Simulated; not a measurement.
# Geometry relaxation of SiHCl3

The run: geometry relaxation of SiHCl3. Method and program: RKS PBE0-D4/def2-TZVP.

Figures and captions count atoms from 1; the log counts them from 0 in places.

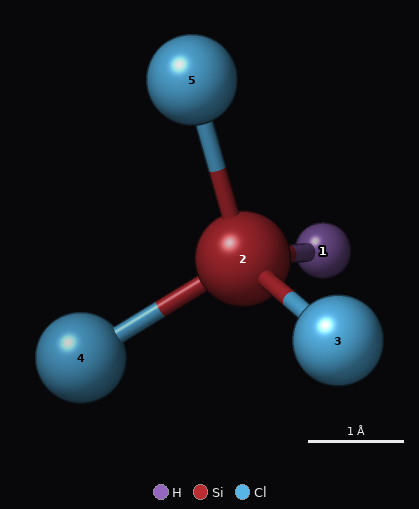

The starting structure (ball-and-stick view, seen at a tilt; atoms are numbered from 1 in the order of the input).

## Input file
```yaml
crystal:
  periodic: [false, false, false]
  atoms:
    - {symbol: H, position_ang: [2.410927, 0.111173, 1.208249]}
    - {symbol: Si, position_ang: [1.789013, 1.391889, 1.560639]}
    - {symbol: Cl, position_ang: [0.295602, 1.135274, 2.914707]}
    - {symbol: Cl, position_ang: [1.070461, 2.326586, -0.100669]}
    - {symbol: Cl, position_ang: [3.200155, 2.601527, 2.394825]}
basis:
  gaussian: {orbitals: def2-TZVP}
hamiltonian: {xc: pbe0, dispersion: d4}
relax: {f_tol: 0.005, max_steps: 200}
```

Hardware: 4 CPU threads and a GPU, shared host.

Launched with:
```bash
dft run in.yaml --threads 4 --pin off --events-out ev --progress --plain --max-ram 66560MiB --backend cuda --devices 0, --max-vram 37GiB
```

## Output
```
Functional definition: PBE0
  name "PBE0"
  cite "Adamo & Barone, J. Chem. Phys. 110, 6158 (1999) doi:10.1063/1.478522"
  cite "Perdew, Burke & Ernzerhof, Phys. Rev. Lett. 77, 3865 (1996) doi:10.1103/PhysRevLett.77.3865"
  parent pbe
  parameter a = 0.25
  parameter kappa = 0.804
  parameter beta = 0.06672455060314922
  exchange = (1 - a)*pbe_x(kappa = kappa, mu = beta*pi^2/3) + a*exact_x
  correlation = pbe_c(beta = beta)
1116 factors; their error is unknown
mean field evaluation 1: about -45451.3231 eV, gradient 1.5e1 eV
mean field evaluation 2: about -45451.5651 eV, gradient 1.2e1 eV
mean field evaluation 4: about -45451.7929 eV, gradient 9.4e-1 eV
mean field evaluation 8: about -45451.9404 eV, gradient 1.4e-2 eV
mean field -45451.94041279 eV, -1670.3280017381 hartree, gradient 1.8e-5 eV, S^2 0.000000; 0 other end points of the search recorded, 0 dependent functions left out
the calculation of the forces begins
reference -45451.94044061 eV, -1670.3280027606 hartree; 33, 33 occupied and 121, 121 virtual orbitals, 1116 factors
relax step   1: F+E_penalty+E_count = -45452.09981139 eV  Δ(F+E_penalty+E_count) = +0.000e0 eV  max|allowed force component| = 4.046e-1 eV/Å  Δτ_max = 0.0000 Å  (24 SCF iters, accepted)
these checks for a lower state are left out or cut short: starts, cluster_reference, orbital_swaps, neighbouring_geometries, increment
1116 factors; their error is unknown
mean field evaluation 16: about -45451.8001 eV, gradient 3.0e-2 eV
mean field -45451.94522707 eV, -1670.3281786599 hartree, gradient 7.3e-5 eV, S^2 0.000000; 0 other end points of the search recorded, 0 dependent functions left out
the calculation of the forces begins
reference -45451.94525496 eV, -1670.3281796846 hartree; 33, 33 occupied and 121, 121 virtual orbitals, 1116 factors
relax step   2: F+E_penalty+E_count = -45452.10420808 eV  Δ(F+E_penalty+E_count) = -4.397e-3 eV  max|allowed force component| = 1.116e-1 eV/Å  Δτ_max = 0.0418 Å  (25 SCF iters, accepted)
these checks for a lower state are left out or cut short: starts, cluster_reference, orbital_swaps, neighbouring_geometries, increment
1116 factors; their error is unknown
mean field -45451.94889083 eV, -1670.3283133004 hartree, gradient 6.2e-5 eV, S^2 0.000000; 0 other end points of the search recorded, 0 dependent functions left out
the calculation of the forces begins
reference -45451.94891867 eV, -1670.3283143237 hartree; 33, 33 occupied and 121, 121 virtual orbitals, 1116 factors
relax step   3: F+E_penalty+E_count = -45452.10812790 eV  Δ(F+E_penalty+E_count) = -3.920e-3 eV  max|allowed force component| = 1.170e-2 eV/Å  Δτ_max = 0.0202 Å  (24 SCF iters, accepted)
these checks for a lower state are left out or cut short: starts, cluster_reference, orbital_swaps, neighbouring_geometries, increment
1116 factors; their error is unknown
mean field -45451.94887152 eV, -1670.3283125907 hartree, gradient 2.7e-5 eV, S^2 0.000000; 0 other end points of the search recorded, 0 dependent functions left out
the calculation of the forces begins
reference -45451.94889936 eV, -1670.3283136139 hartree; 33, 33 occupied and 121, 121 virtual orbitals, 1116 factors
relax step   4: F+E_penalty+E_count = -45452.10814252 eV  Δ(F+E_penalty+E_count) = -1.462e-5 eV  max|allowed force component| = 2.561e-3 eV/Å  Δτ_max = 0.0010 Å  (19 SCF iters, accepted)
1116 factors; their error is unknown
mean field evaluation 32: about -45451.5897 eV, gradient 1.2e1 eV
```

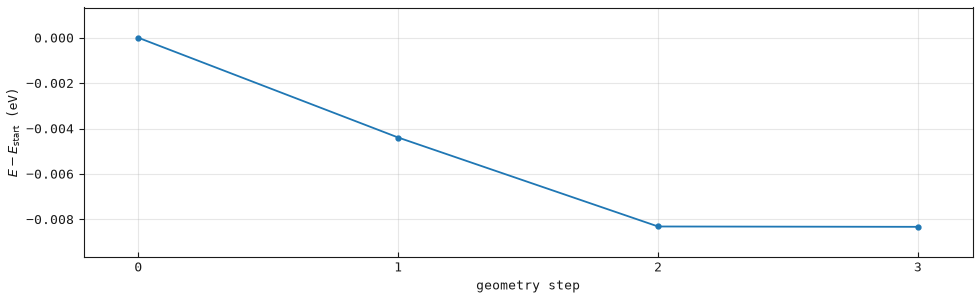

Progress of the relaxation, step by step (the first geometry is step 0 here and step 1 in the log).

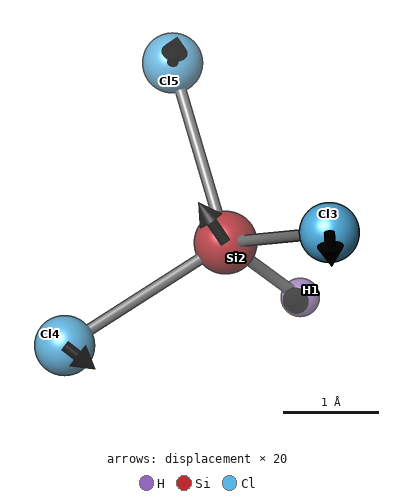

The starting structure with the displacements as black arrows, magnified 20 times (ball-and-stick view, seen at a tilt). The two geometries are laid on each other by the best rigid fit. The atom that moves furthest after the best rigid fit is Si2 (0.026 Å). By element the largest moves are Si 0.026 Å, Cl 0.021 Å, H 0.021 Å. Distances before and after: Si2–Cl4 2.037 → 2.030 Å. Over 3 geometry steps the energy falls by 0.008 eV. The largest force component goes from 0.4 to 0.0026 eV/Å. (Atoms are counted from 1 in the order of the input.)

```
mean field -45451.94887152 eV, -1670.3283125907 hartree, gradient 2.7e-5 eV, S^2 0.000000; 1 other end points of the search recorded, 0 dependent functions left out
the calculation of the forces begins
reference -45451.94889936 eV, -1670.3283136139 hartree; 33, 33 occupied and 121, 121 virtual orbitals, 1116 factors
Total energy: -45452.10817036 eV, -1670.3341667154 hartree
Atom 0 at     2.392219     0.120171     1.208932 Å, force     0.000685    -0.001395    -0.000383 eV/Å
Atom 1 at     1.798383     1.414895     1.568244 Å, force    -0.001584     0.002561     0.000725 eV/Å
Atom 2 at     0.294064     1.122313     2.899117 Å, force     0.000902    -0.000008    -0.000671 eV/Å
Atom 3 at     1.062937     2.307243    -0.099868 Å, force     0.000493    -0.000538     0.000709 eV/Å
Atom 4 at     3.218555     2.601827     2.401326 Å, force    -0.000495    -0.000619    -0.000381 eV/Å
Dipole moment:     0.065493    -0.142700    -0.039604 e Å
```

## Trajectory as extended XYZ (Å, eV, eV/Å), 4 frames, from step=1 to step=4
```
5
Properties=species:S:1:pos:R:3:forces:R:3 step=1 energy=-45452.09981
H     2.4109    0.1112    1.2082   -0.0712  -0.0686  -0.0312
Si    1.7890    1.3919    1.5606    0.0586   0.4046   0.0742
Cl    0.2956    1.1353    2.9147    0.0241  -0.0784  -0.1107
Cl    1.0705    2.3266   -0.1007    0.0030  -0.1687   0.0943
Cl    3.2002    2.6015    2.3948   -0.0145  -0.0888  -0.0266
5
Properties=species:S:1:pos:R:3:forces:R:3 step=2 energy=-45452.10421
H     2.3815    0.1272    1.2091    0.0609   0.0176   0.0182
Si    1.8049    1.4281    1.5742   -0.0085  -0.1086  -0.0470
Cl    0.2893    1.1144    2.8862    0.0135   0.0514   0.0676
Cl    1.0523    2.2931   -0.1008    0.0457   0.0751   0.0123
Cl    3.2382    2.6036    2.4092   -0.1116  -0.0354  -0.0511
5
Properties=species:S:1:pos:R:3:forces:R:3 step=3 energy=-45452.10813
H     2.3921    0.1205    1.2090    0.0026  -0.0040  -0.0009
Si    1.7985    1.4151    1.5684   -0.0059   0.0117   0.0026
Cl    0.2936    1.1219    2.8992    0.0096   0.0034  -0.0069
Cl    1.0626    2.3070   -0.1005    0.0054  -0.0037   0.0113
Cl    3.2195    2.6019    2.4017   -0.0117  -0.0073  -0.0061
5
Properties=species:S:1:pos:R:3:forces:R:3 step=4 energy=-45452.10814
H     2.3922    0.1202    1.2089    0.0007  -0.0014  -0.0004
Si    1.7984    1.4149    1.5682   -0.0016   0.0026   0.0007
Cl    0.2941    1.1223    2.8991    0.0009   0.0000  -0.0007
Cl    1.0629    2.3072   -0.0999    0.0005  -0.0005   0.0007
Cl    3.2186    2.6018    2.4013   -0.0005  -0.0006  -0.0004
```

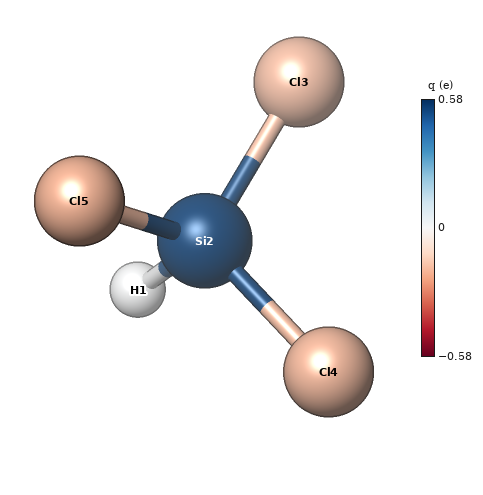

Mulliken charges, as the colour of each atom (ball-and-stick view, seen at a tilt; atoms are numbered from 1 in the order of the input; Mulliken charges depend strongly on the basis). By element: H +0.01, Si +0.55 and Cl −0.19 e.

## Key numbers

- outcome: converged
- total energy: −45452.1082 eV
- mean-field energy: −45451.9489 eV
- dispersion energy: −0.1593 eV
- SCF solution under orbital rotations: stable
- largest force (length of the vector) at the end: 0.003 eV/Å
- dipole moment: 0.78 D
- wall time: 7 s (CPU time 8.9 s)
- peak memory: 0.89 GiB

Hardware used: one NVIDIA H100 GPU, with 4 threads of AMD EPYC 7R13. The machine and GPU were shared with other jobs. The program was a development build.
